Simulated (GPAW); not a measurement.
```
CELL_PARAMETERS angstrom
5.86100 0.00000 0.00000
0.00000 0.00000 -5.86100
0.00000 5.86100 0.00000
ATOMIC_POSITIONS crystal
In 0.50000 0.50000 0.00000
In 0.00000 0.50000 0.50000
In 0.00000 0.00000 0.00000
In 0.50000 0.00000 0.50000
P 0.25000 0.75000 0.25000
P 0.75000 0.75000 0.75000
P 0.75000 0.25000 0.25000
P 0.25000 0.25000 0.75000
```

Space group F-43m; computed pressure about 5 GPa in this cell.

These are results of Kohn-Sham DFT of a periodic cell, TASK, GPAW PAW data sets (gpaw-data 1.2.1) in GPAW 26.7.0, not measurements.

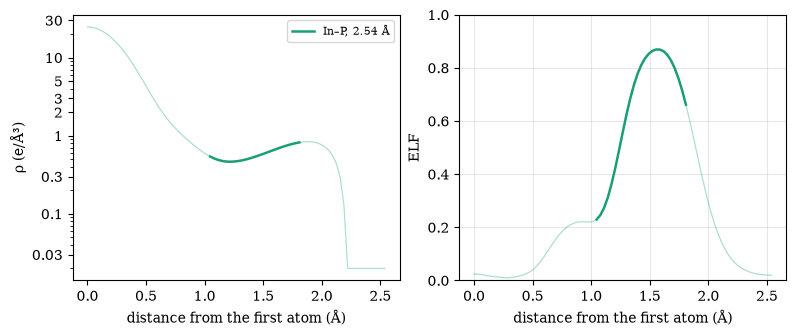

InP. Valence charge density (pseudo) and ELF along straight lines between neighbouring atoms. Thin, pale parts lie inside the atomic spheres.

Core electrons are frozen (PAW), and the valence fields are smoothed inside the atomic spheres.

**What can be read from the curves?**

In–P (2.54 Å): ρ is about 0.47 e/Å³ halfway; the ELF peaks at about 0.85 between the atoms (localised, covalent bonding).

Cost: the GPAW run behind this (2 atoms in its input) took 28 s of wall time on one thread of Arm Neoverse V1. The host was shared with other jobs.
